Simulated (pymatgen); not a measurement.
# Diffraction lines of Tb

Tb in the hexagonal space group P6₃/mmc, with a = 3.601 Å and c = 5.694 Å. What is shown is a simulation from the crystal structure: neutrons of 2.0775 Å, from 10° to 150°, kinematic theory, a B factor of 0.8 Å². Lines under 0.5 % of the strongest are left out.

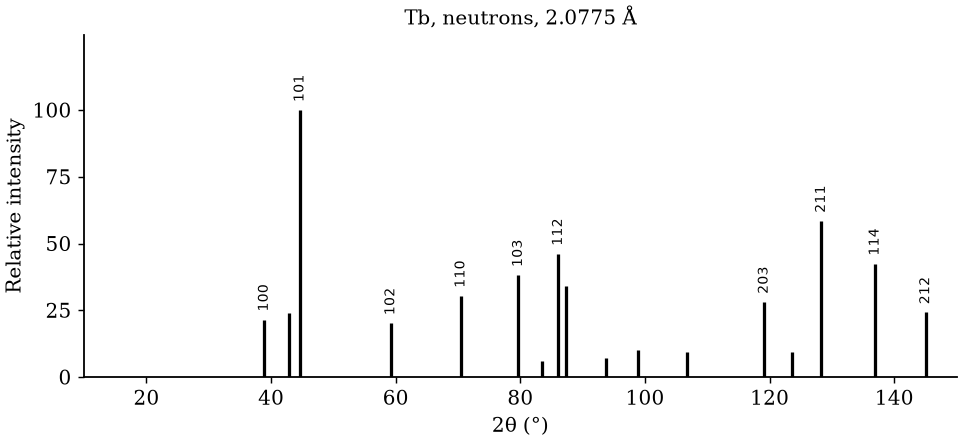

(101) dominates at 2θ = 44.64° (d = 2.735 Å). The next strongest, (211) at 128.30°, reaches 58 % of it. Towards low angles the pattern ends with (100) at 38.91°, from planes 3.119 Å apart. The lines (002) and (004) are orders of reflection by the same planes, stacked along the long c axis. (101) gathers 12 equivalent planes, which helps it to its height in a powder.

Run time: 1.4 s on 1 thread of Arm Neoverse V2, shared host (pymatgen, neutron powder pattern, Tb).
